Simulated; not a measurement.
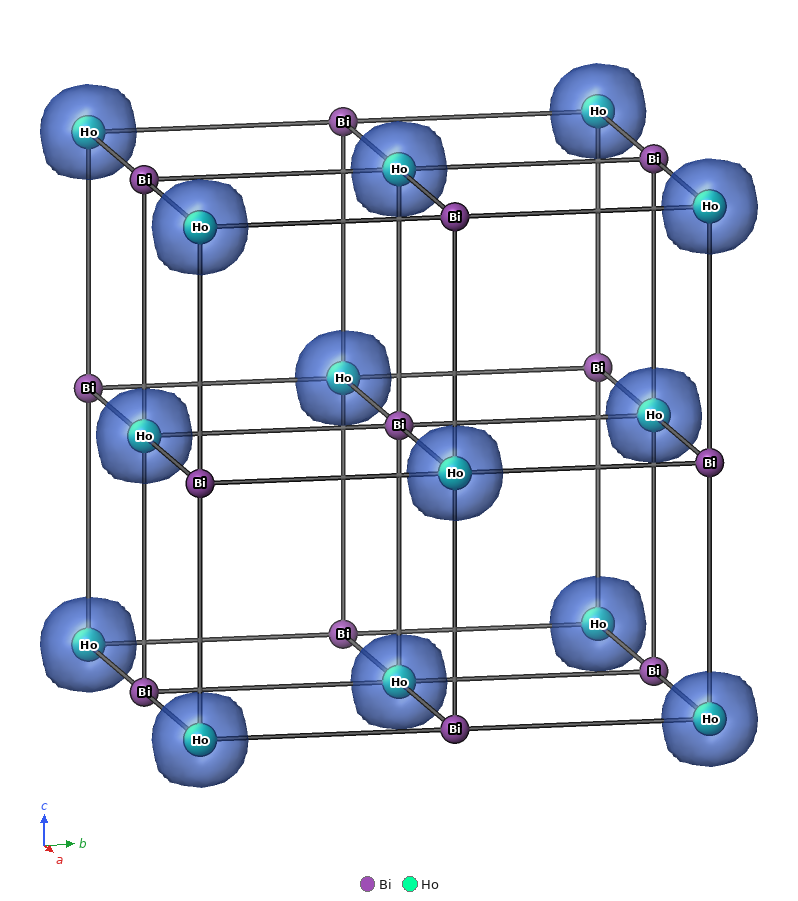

The picture shows: HoBi. Isosurface of the spin density (up minus down) at +1 e/Å³ (blue), seen slightly off an axis. Sticks mark near contacts.

Space group Fm-3m; the SCF solution may not be the lowest one; spin-polarised.

The calculation used an electronic-structure code, the program Kohn-Sham DFT of a periodic cell, HSEsol, built-in PAW.

In a PAW calculation such maps are meaningful between the atoms, not at the nuclei.

### Which atoms carry the moments, and with what signs?

The spin density sits on Ho: +3.4 μB (×4) in one cell of 8 atoms, with smaller moments on Bi (up to +0.05 μB): parallel moments, as they must be, since the calculation's own cell holds one magnetic site. The cell of the calculation (2 atoms) carries 3.5 μB of net spin moment.

Time and hardware: the HSEsol cell relaxation behind this (2 atoms in its input) took 2.6 min of wall time on 2 threads of Arm Neoverse V1, with a peak memory of 0.99 GiB. The host was shared, and the program was a development build.
